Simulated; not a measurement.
# V_Si (−3) in a 72-atom cell of SiO2 (P3_221)

Wanted: the geometry of V_Si at charge −3 in SiO2 (P3_221), and the states that it brings. We take a cell of 72 host atoms with 1 Si taken out.

Calculated with an electronic-structure code; plane-wave PAW DFT, PBEsol; relaxation and single points of a defect supercell at fixed charge in a uniform background.

## Step 1: Starting point

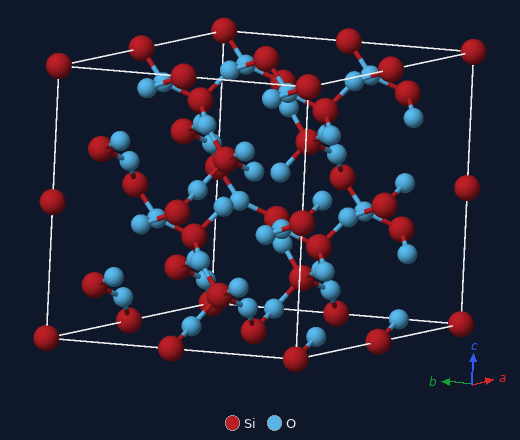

The starting structure, seen from a free direction (silicon red, oxygen blue). Bonds to atoms that aren't drawn are left out. Some periodic images of atoms are drawn too.

The cell holds 71 atoms: 23 Si and 48 O. Its edges and angles: a = 9.896 Å, b = 9.896 Å, c = 10.882 Å, α = 90.0°, β = 90.0°, γ = 120.0°. It derives from SiO2 (space group P3_221). Nearest the centre at fractional (0.265, 0.265, 0.500): O16 at 1.62 Å, O5 at 1.62 Å, O7 at 1.62 Å, O14 at 1.62 Å, Si20 at 3.08 Å, Si45 at 3.08 Å, Si10 at 3.08 Å, Si3 at 3.08 Å. The cell carries charge −3.

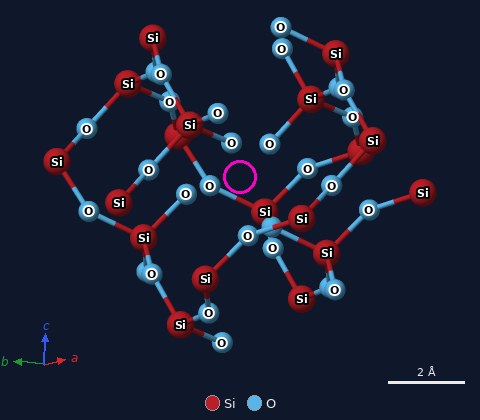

The atoms within 5 Å of the centre. A ring marks the centre wherever it is empty.

Screening for the image-charge correction: ε∞ = (2.49, 2.49, 2.52), ε0 = (4.62, 4.62, 4.85), from a response run on this crystal (DFPT, PBEsol) at that run's own cell.

The cell's shortest repeat is 9.9 Å.

Spin is on, and the cell's moment is fixed at 1 μB.

## Step 2: Relaxation, PBEsol

Random displacements of about 0.05 Å break the site symmetry at the start, so that the relaxation can reach a distorted minimum if there is one. Forces are taken at one point at (¼, ¼, ¼). The cell holds 3 electrons more than the neutral one, with a uniform background that keeps it neutral on the whole. The electron count is odd, so at least one spin is unpaired; this run locks the moment at 1 μB.

Input file qm3_M1.relax/input.yaml:

```yaml
crystal:
  lattice:
    - [9.89597334, 0.0, 0.0]
    - [-4.94798667, 8.57016431, 0.0]
    - [0.0, 0.0, 10.88247842]
  atoms:
    - { symbol: Si, position: [0.0, 0.23518716, 0.16666667] }
    - { symbol: Si, position: [0.26481284, 0.26481284, 0.0] }
    - { symbol: Si, position: [0.23518716, 0.0, 0.33333333] }
    - { symbol: O, position: [0.0728039, 0.36653248, 0.27390324] }
    - { symbol: O, position: [0.29372858, 0.4271961, 0.44056991] }
    - { symbol: O, position: [0.13346752, 0.20627142, 0.10723658] }
    - { symbol: O, position: [0.20627142, 0.13346752, 0.39276342] }
    - { symbol: O, position: [0.4271961, 0.29372858, 0.05943009] }
    - { symbol: O, position: [0.36653248, 0.0728039, 0.22609676] }
    - { symbol: Si, position: [0.0, 0.23518716, 0.66666667] }
    - { symbol: Si, position: [0.23518716, 0.0, 0.83333333] }
    - { symbol: O, position: [0.0728039, 0.36653248, 0.77390324] }
    - { symbol: O, position: [0.29372858, 0.4271961, 0.94056991] }
    - { symbol: O, position: [0.13346752, 0.20627142, 0.60723658] }
    - { symbol: O, position: [0.20627142, 0.13346752, 0.89276342] }
    - { symbol: O, position: [0.4271961, 0.29372858, 0.55943009] }
    - { symbol: O, position: [0.36653248, 0.0728039, 0.72609676] }
    - { symbol: Si, position: [0.0, 0.73518716, 0.16666667] }
    - { symbol: Si, position: [0.26481284, 0.76481284, 0.0] }
    - { symbol: Si, position: [0.23518716, 0.5, 0.33333333] }
    - { symbol: O, position: [0.0728039, 0.86653248, 0.27390324] }
    - { symbol: O, position: [0.29372858, 0.9271961, 0.44056991] }
    - { symbol: O, position: [0.13346752, 0.70627142, 0.10723658] }
    - { symbol: O, position: [0.20627142, 0.63346752, 0.39276342] }
    - { symbol: O, position: [0.4271961, 0.79372858, 0.05943009] }
    - { symbol: O, position: [0.36653248, 0.5728039, 0.22609676] }
    - { symbol: Si, position: [0.0, 0.73518716, 0.66666667] }
    - { symbol: Si, position: [0.26481284, 0.76481284, 0.5] }
    - { symbol: Si, position: [0.23518716, 0.5, 0.83333333] }
    - { symbol: O, position: [0.0728039, 0.86653248, 0.77390324] }
    - { symbol: O, position: [0.29372858, 0.9271961, 0.94056991] }
    - { symbol: O, position: [0.13346752, 0.70627142, 0.60723658] }
    - { symbol: O, position: [0.20627142, 0.63346752, 0.89276342] }
    - { symbol: O, position: [0.4271961, 0.79372858, 0.55943009] }
    - { symbol: O, position: [0.36653248, 0.5728039, 0.72609676] }
    - { symbol: Si, position: [0.5, 0.23518716, 0.16666667] }
    - { symbol: Si, position: [0.76481284, 0.26481284, 0.0] }
    - { symbol: Si, position: [0.73518716, 0.0, 0.33333333] }
    - { symbol: O, position: [0.5728039, 0.36653248, 0.27390324] }
    - { symbol: O, position: [0.79372858, 0.4271961, 0.44056991] }
    - { symbol: O, position: [0.63346752, 0.20627142, 0.10723658] }
    - { symbol: O, position: [0.70627142, 0.13346752, 0.39276342] }
    - { symbol: O, position: [0.9271961, 0.29372858, 0.05943009] }
    - { symbol: O, position: [0.86653248, 0.0728039, 0.22609676] }
    - { symbol: Si, position: [0.5, 0.23518716, 0.66666667] }
    - { symbol: Si, position: [0.76481284, 0.26481284, 0.5] }
    - { symbol: Si, position: [0.73518716, 0.0, 0.83333333] }
    - { symbol: O, position: [0.5728039, 0.36653248, 0.77390324] }
    - { symbol: O, position: [0.79372858, 0.4271961, 0.94056991] }
    - { symbol: O, position: [0.63346752, 0.20627142, 0.60723658] }
    - { symbol: O, position: [0.70627142, 0.13346752, 0.89276342] }
    - { symbol: O, position: [0.9271961, 0.29372858, 0.55943009] }
    - { symbol: O, position: [0.86653248, 0.0728039, 0.72609676] }
    - { symbol: Si, position: [0.5, 0.73518716, 0.16666667] }
    - { symbol: Si, position: [0.76481284, 0.76481284, 0.0] }
    - { symbol: Si, position: [0.73518716, 0.5, 0.33333333] }
    - { symbol: O, position: [0.5728039, 0.86653248, 0.27390324] }
    - { symbol: O, position: [0.79372858, 0.9271961, 0.44056991] }
    - { symbol: O, position: [0.63346752, 0.70627142, 0.10723658] }
    - { symbol: O, position: [0.70627142, 0.63346752, 0.39276342] }
    - { symbol: O, position: [0.9271961, 0.79372858, 0.05943009] }
    - { symbol: O, position: [0.86653248, 0.5728039, 0.22609676] }
    - { symbol: Si, position: [0.5, 0.73518716, 0.66666667] }
    - { symbol: Si, position: [0.76481284, 0.76481284, 0.5] }
    - { symbol: Si, position: [0.73518716, 0.5, 0.83333333] }
    - { symbol: O, position: [0.5728039, 0.86653248, 0.77390324] }
    - { symbol: O, position: [0.79372858, 0.9271961, 0.94056991] }
    - { symbol: O, position: [0.63346752, 0.70627142, 0.60723658] }
    - { symbol: O, position: [0.70627142, 0.63346752, 0.89276342] }
    - { symbol: O, position: [0.9271961, 0.79372858, 0.55943009] }
    - { symbol: O, position: [0.86653248, 0.5728039, 0.72609676] }
  host:
    repeats: [2, 2, 2]
    atoms:
      - { symbol: Si, position: [0.0, 0.47037431, 0.33333333] }
      - { symbol: Si, position: [0.52962569, 0.52962569, 0.0] }
      # ... 7 more atoms of the perfect host
total_charge: -3
basis:
  ecutwfc: 420
  xc_grid: 2
hamiltonian:
  xc: pbesol
kpoints:
  mp_grid: { grid: [1, 1, 1], shift: [0.25, 0.25, 0.25] }
magnetization:
  spin_polarized: true
  initial_magnetization: 1
  spin_locking: { lock_magnetization: hard }
scf:
  occupations: { method: fixed }
  max_iter: 80
output:
  forces: true
  charged_corrections:
    epsilon: [2.49, 2.49, 2.52]
    static_epsilon: [4.62, 4.62, 4.85]
    defect_position: [0.264813, 0.264813, 0.5]
relax:
  f_tol: 0.02
  max_steps: 80
  random_displacement: { amplitude: 0.05, seed: 2452 }
checkpoint:
  write: "../qm3_M1.relax.run"
  compress: false
  write_wavefunctions: true
  write_every: 100000
```

Command:

```bash
dft run input.yaml --threads 8 --pin off --max-ram 22609MiB --backend cpu --events-out ev --progress --plain --runs-dir out
```

Numbers of over 12 decimals in the logs are rounded to 6 here.

Output:

```text
[... repeated set-up lines and file paths are left out, and long positions are rounded to six places ...]
Engine: dft, aarch64-unknown-linux-gnu
Pseudopotentials: kind: paw
Pseudopotential: Si, paw, valence charge 4, recommended cutoff 420 eV (normal), Si.paw
Pseudopotential: O, paw, valence charge 6, recommended cutoff 420 eV (normal), O.paw
Functional definition: PBEsol
  exchange = pbesol_x
  correlation = pbesol_c
Crystal: 71 atoms, lattice volume = 922.944 Å³
Basis set: ecut = 420 eV, 18049 PW (Γ), exchange–correlation on 144×144×150 points (8 copies of the dense FFT grid, shifted against one another)
Bands: 263, of which v1, the nominal top of the filled ones, is band 192 counted from 1 (191 counted from 0)
Symmetry: 1 space group operations
k-points: 1
Non-local potential: Si, projectors of the file, l = 0: 2, l = 1: 2, l = 2: 2
Non-local potential: O, projectors of the file, l = 0: 2, l = 1: 2, l = 2: 1
PAW form: soft (Blöchl's): semilocal exchange-correlation on the pseudo side does not see the compensation charge
PAW frozen core: Si, regenerated for the run's functional, and the local potential with it (the file was generated under x = pbe(κ = 0.804, μ = 0.219515), c = pbe(β = 0.066725))
PAW frozen core: O, regenerated for the run's functional, and the local potential with it (the file was generated under x = pbe(κ = 0.804, μ = 0.219515), c = pbe(β = 0.066725))
PAW one-centre angular grid: Si, 110 points (default); XC on 64 Gauss nodes
PAW one-centre angular grid: O, 110 points (default); XC on 64 Gauss nodes
Initial density: superposition of atomic densities (chi_scale 0.1, normalization cell, long waves kept (reshape's long-wave potential 0.33 eV rms))
Starting moments: Σ|m| = 1 μB on 71 of 71 sites
Initial wavefunctions: pseudopotential atomic-orbital guess
Functional: x = pbesol(κ = 0.804, μ = 0.123457), c = pbesol(β = 0.046)
SCF iter   1: F=—  HF=-41292.534534 eV  |F-HF|=—  |Δ(HF+E_count)|=         —  Δρ=5.43e-2 (↑5.28e-2 ↓5.43e-2)  dr2=1.02e2  dr2_m=6.76e-1  M=1.000 μB ∫|m|=1.048 μB  β_m=0.30  ethr=3.10e-3  ⟨swp⟩=4.0  Hψ=1876  notcnv=0  defer=134
preconditioner: auto → Resta (q_TF=auto, 2.356 Å⁻¹)  ε∞=2.9  [insulator: Δε(μ)=0.118 eV  Ē_g=17.404 eV  n_scr=212 (ndim 8)  ℏωp=23.9 eV  f_vac=0.011  ε∞_Penn≈2.9]
spin=Collinear: Resta preconditioning applied to the charge; magnetization (m = ρ↑ − ρ↓) channel mixes plain (no charge-response kernel on spin).
SCF iter   2: F=—  HF=-41270.119510 eV  |F-HF|=—  |Δ(HF+E_count)|=    2.24e1  Δρ=3.14e-2 (↑2.66e-2 ↓3.14e-2)  dr2=2.84e1  dr2_m=5.60e-1  M=1.000 μB ∫|m|=1.086 μB  β_m=0.41  ethr=3.10e-3  ⟨swp⟩=3.0  Hψ=926  notcnv=0  defer=139
SCF iter   3: F=—  HF=-41266.662740 eV  |F-HF|=—  |Δ(HF+E_count)|=    3.46e0  Δρ=2.70e-2 (↑1.65e-2 ↓2.70e-2)  dr2=1.40e1  dr2_m=5.32e-1  M=1.000 μB ∫|m|=1.122 μB  β_m=0.37  ethr=3.10e-3  ⟨swp⟩=3.5  Hψ=851  notcnv=0  defer=138
SCF iter   4: F=—  HF=-41264.489814 eV  |F-HF|=—  |Δ(HF+E_count)|=    2.17e0  Δρ=1.79e-2 (↑9.63e-3 ↓1.79e-2)  dr2=4.73e0  dr2_m=4.66e-1  M=1.000 μB ∫|m|=1.120 μB  β_m=0.68  ethr=3.10e-3  ⟨swp⟩=2.5  Hψ=840  notcnv=0  defer=137
SCF iter   5: F=—  HF=-41265.556550 eV  |F-HF|=—  |Δ(HF+E_count)|=    1.07e0  Δρ=2.22e-2 (↑8.70e-3 ↓2.22e-2)  dr2=8.07e0  dr2_m=5.51e-1  M=1.000 μB ∫|m|=1.136 μB  β_m=0.53  ethr=1.24e-3  ⟨swp⟩=3.5  Hψ=856  notcnv=0  defer=139
SCF iter   6: F=—  HF=-41264.477024 eV  |F-HF|=—  |Δ(HF+E_count)|=    1.08e0  Δρ=1.83e-2 (↑1.87e-3 ↓1.83e-2)  dr2=4.56e0  dr2_m=6.32e-1  M=1.000 μB ∫|m|=1.184 μB  β_m=0.48  ethr=1.24e-3  ⟨swp⟩=2.0  Hψ=841  notcnv=0  defer=139
SCF iter   7: F=—  HF=-41264.084317 eV  |F-HF|=—  |Δ(HF+E_count)|=   3.93e-1  Δρ=1.41e-2 (↑1.13e-3 ↓1.41e-2)  dr2=2.70e0  dr2_m=3.99e-1  M=1.000 μB ∫|m|=1.149 μB  β_m=0.38  ethr=1.19e-3  ⟨swp⟩=2.0  Hψ=553  notcnv=0  defer=134
SCF iter   8: F=—  HF=-41264.027952 eV  |F-HF|=—  |Δ(HF+E_count)|=   5.64e-2  Δρ=9.84e-3 (↑8.66e-4 ↓9.84e-3)  dr2=1.16e0  dr2_m=2.01e-1  M=1.000 μB ∫|m|=1.102 μB  β_m=0.69  ethr=7.04e-4  ⟨swp⟩=1.5  Hψ=398  notcnv=0  defer=134
SCF iter   9: F=—  HF=-41264.028141 eV  |F-HF|=—  |Δ(HF+E_count)|=   1.89e-4  Δρ=9.35e-3 (↑8.77e-4 ↓9.35e-3)  dr2=1.14e0  dr2_m=1.84e-1  M=1.000 μB ∫|m|=1.111 μB  β_m=0.59  ethr=3.04e-4  ⟨swp⟩=2.0  Hψ=471  notcnv=0  defer=134
SCF iter  10: F=—  HF=-41264.047292 eV  |F-HF|=—  |Δ(HF+E_count)|=   1.92e-2  Δρ=8.59e-3 (↑3.80e-4 ↓8.59e-3)  dr2=9.94e-1  dr2_m=1.52e-1  M=1.000 μB ∫|m|=1.135 μB  β_m=0.56  ethr=2.97e-4  ⟨swp⟩=2.0  Hψ=469  notcnv=0  defer=134
SCF iter  11: F=—  HF=-41264.028303 eV  |F-HF|=—  |Δ(HF+E_count)|=   1.90e-2  Δρ=7.13e-3 (↑2.19e-4 ↓7.13e-3)  dr2=6.69e-1  dr2_m=1.07e-1  M=1.000 μB ∫|m|=1.113 μB  β_m=0.60  ethr=2.60e-4  ⟨swp⟩=1.0  Hψ=392  notcnv=0  defer=134
SCF iter  12: F=—  HF=-41264.021263 eV  |F-HF|=—  |Δ(HF+E_count)|=   7.04e-3  Δρ=5.87e-3 (↑1.23e-4 ↓5.87e-3)  dr2=4.39e-1  dr2_m=7.40e-2  M=1.000 μB ∫|m|=1.098 μB  β_m=0.33  ethr=1.75e-4  ⟨swp⟩=1.0  Hψ=392  notcnv=0  defer=134
SCF iter  13: F=—  HF=-41264.018398 eV  |F-HF|=—  |Δ(HF+E_count)|=   2.86e-3  Δρ=2.10e-3 (↑8.09e-5 ↓2.10e-3)  dr2=5.23e-2  dr2_m=9.15e-3  M=1.000 μB ∫|m|=1.086 μB  β_m=0.67  ethr=1.15e-4  ⟨swp⟩=1.0  Hψ=467  notcnv=0  defer=134
[...]
relax step   3: F+E_penalty+E_count = -41269.41693195 eV  Δ(F+E_penalty+E_count) = -2.360e0 eV  max|allowed force component| = 7.707e-1 eV/Å  Δτ_max = 0.1950 Å  (17 SCF iters, dr2 threshold 1.00e-4 eV, accepted)
relax step   4: F+E_penalty+E_count = -41269.71286188 eV  Δ(F+E_penalty+E_count) = -2.959e-1 eV  max|allowed force component| = 5.109e-1 eV/Å  Δτ_max = 0.1861 Å  (18 SCF iters, dr2 threshold 3.71e-5 eV, accepted)
relax step   5: F+E_penalty+E_count = -41269.88604796 eV  Δ(F+E_penalty+E_count) = -1.732e-1 eV  max|allowed force component| = 2.033e-1 eV/Å  Δτ_max = 0.2000 Å  (18 SCF iters, dr2 threshold 1.63e-5 eV, accepted)
relax step   6: F+E_penalty+E_count = -41269.92921270 eV  Δ(F+E_penalty+E_count) = -4.316e-2 eV  max|allowed force component| = 1.071e-1 eV/Å  Δτ_max = 0.1026 Å  (21 SCF iters, dr2 threshold 6.55e-6 eV, accepted)
relax step   7: F+E_penalty+E_count = -41269.93310665 eV  Δ(F+E_penalty+E_count) = -3.894e-3 eV  max|allowed force component| = 4.883e-2 eV/Å  Δτ_max = 0.0467 Å  (15 SCF iters, dr2 threshold 1.82e-6 eV, accepted)
relax step   8: F+E_penalty+E_count = -41269.93395904 eV  Δ(F+E_penalty+E_count) = -8.524e-4 eV  max|allowed force component| = 1.183e-2 eV/Å  Δτ_max = 0.0124 Å  (16 SCF iters, dr2 threshold 4.96e-7 eV, accepted)
[...]
relax step   9: F+E_penalty+E_count = -41269.93395905 eV  Δ(F+E_penalty+E_count) = -1.078e-8 eV  max|allowed force component| = 1.186e-2 eV/Å  Δτ_max = 0.0000 Å  (4 SCF iters, accepted)
NSCF: frozen V_eff on 1 k-points
the band table was solved once a step of the walk had ended and its energy, with any forces and stress, was formed, with the checks that follow a solve (2822 applications of the Hamiltonian). They found nothing against the state; [...]
SCF converged after 4 iterations
Magnetization: 1.0000 μB (192.0000 up, 191.0000 down)
Absolute magnetization: 1.0822 μB (∫|ρ↑−ρ↓|, with the PAW one-centre terms)
Spin contamination: 0.0025 ħ² per cell (⟨S²⟩ above its minimum at these occupations)
Per-site moments (μB) at R_I (Å): [(-7.001038539855366e-5, 0.662507), (1.5257388085412424e-6, 0.665049), (0.00045843, 0.644625), [... 68 left out ...]
Free energy (F): -41269.933959 eV
Harris-Foulkes:  -41269.933959 eV  (|F-HF|=5.38e-10)
Internal energy: -41269.933959 eV  (E = F + TS)
E sigma→0 (E₀):  -41269.933959 eV
Fermi energy:    4.109581 (↑ 3.829318, ↓ 4.109581) eV
--- Per-component energies (eV) ---
  E_band       = -1753.195442
  E_kinetic    = 9591.516429
  E_local      = -23739.613021  (includes V_loc(G=0)·N_el)
  E_nonlocal   = 2887.546975
  E_hartree    = 8481.763972
  E_xc         = -4801.871147
  E_vxc        = -5626.027575  (∫ρ·V_xc dr)
  E_paw        = -18839.498339  (= ΣΔE_a)
  E_vpaw       = -1830.269772  (= ΣTr[D̂ρ^β])
  E_aug_tail   = 0.123605  (compensation charges beyond the density's cutoff)
  E_ewald      = -14852.322146
  E_core_change = 2.419715  (= ΣΔE_core)
  E_smearing   = -0.000000  (= −TS)
  E_closure    = 0.000000  (closes the sum)
  E_deformation_potential = -34.267031  (in the stress; not in F)
  Σ components = -41269.933959   (vs F -41269.933959, Δ=0.00e0)
--- Forces (eV/Å), atoms counted from 1 ---
  atom   1  Si     0.00174544    -0.00307620     0.00474336
  atom   2  Si     0.00202100     0.00326202    -0.00016562
  atom   3  Si    -0.01096399     0.00833287    -0.00306755
  atom   4  O      0.00160347     0.00427988    -0.00007490
  atom   5  O      0.00536691     0.00005710     0.00380851
  [... 1 atom left out ...]
  atom   7  O      0.00678234    -0.00225829    -0.00538209
  [... 2 atoms left out ...]
  atom  10  Si     0.00676346    -0.00564327     0.00287798
  [... 3 atoms left out ...]
  atom  14  O     -0.00345125     0.00338017     0.00691981
  [... 1 atom left out ...]
  atom  16  O      0.00205581     0.00429121    -0.00212237
  atom  17  O      0.00166514     0.00346229     0.00077611
  [... 2 atoms left out ...]
  atom  20  Si    -0.00789876     0.00004199    -0.01185699
  [... 24 atoms left out ...]
  atom  45  Si    -0.00013870    -0.00646159     0.00953539
  [... 26 atoms left out ...]
  max |Σ_I F_I| component: 2.42e-6 eV/Å
--- Charged-cell corrections in eV (Makov–Payne, q = -3.000 e, ε = [4.620, 4.620, 4.850]) ---
  F (periodic)     = -41269.933959  (uncorrected; the corrections below are reported, never added to it)
  E_corr1          = +4.026210  (monopole, q²α_M/2ε̄L, of the cell on which ε is isotropic)
  F Makov-Payne    = -41265.907749  (F + E_corr1; no measured alignment; for a localised charge, not one spread in a band: unchecked)
  no potential alignment in this run, which stands beside a crystal: run the host's input off dft write-host-input, and read the two finished runs by dft place-levels (neither reads a slab, a wire or a sheet, whose cell leaves a vacuum)
--- Band table (eV) ---
  k-point 0 ↑: bands = ["-17.3592", "-17.1808", "-17.1360", "-17.1059", [... 255 left out ...] "13.6613", "13.7532", "13.7925", "13.8518"]
  k-point 0 ↓: bands = ["-17.3586", "-17.1804", "-17.1351", "-17.1050", [... 255 left out ...] "13.6688", "13.7572", "13.8020", "13.8648"]
--- Relaxed structure (9 steps of the walk, 9 accepted, 0 SCFs on fresh bases) ---
  F+E_penalty+E_count = -41269.93395905 eV   max|allowed force component| = 1.186e-2 eV/Å
  atoms:
    - { symbol: Si, position: [0.008599, 0.245195, 0.177505] }
    - { symbol: Si, position: [0.269880, 0.269625, 0.000285] }
    - { symbol: Si, position: [0.219885, 0.017813, 0.331915] }
    - { symbol: O, position: [0.079631, 0.378337, 0.281286] }
    - { symbol: O, position: [0.309842, 0.486816, 0.467324] }
    [... 1 atom left out ...]
    - { symbol: O, position: [0.176066, 0.147726, 0.351142] }
    [... 2 atoms left out ...]
    - { symbol: Si, position: [0.017925, 0.219716, 0.668597] }
    [... 3 atoms left out ...]
    - { symbol: O, position: [0.147655, 0.175647, 0.649280] }
    [... 1 atom left out ...]
    - { symbol: O, position: [0.486751, 0.309853, 0.533503] }
    - { symbol: O, position: [0.378541, 0.079349, 0.719273] }
    [... 2 atoms left out ...]
    - { symbol: Si, position: [0.241569, 0.515759, 0.346898] }
    [... 24 atoms left out ...]
    - { symbol: Si, position: [0.515918, 0.241368, 0.653726] }
    [... 26 atoms left out ...]
```

Elapsed: 4.1 min, on 8 threads of Arm Neoverse V2, shared host; peak memory 2.7 GiB; 25 min of CPU time.

(Part 1 of 2 ends here.)

[Logs are printed without paths, hosts, clocks, repeated set-up lines and the standing remarks that a program may print on its own settings, such as how far it seeks lower states.]

[Hosts, paths, dates, database ids (printed as entryN), source tags and the programs' standing remarks are cut or masked in the printed files.]

[A defect's name tells the site on which it was built; relaxed atoms can leave that site.]

[For some hosts the program warned that the k-mesh of the response run may be too coarse for force constants and the static dielectric constant; such warnings are not shown here.]
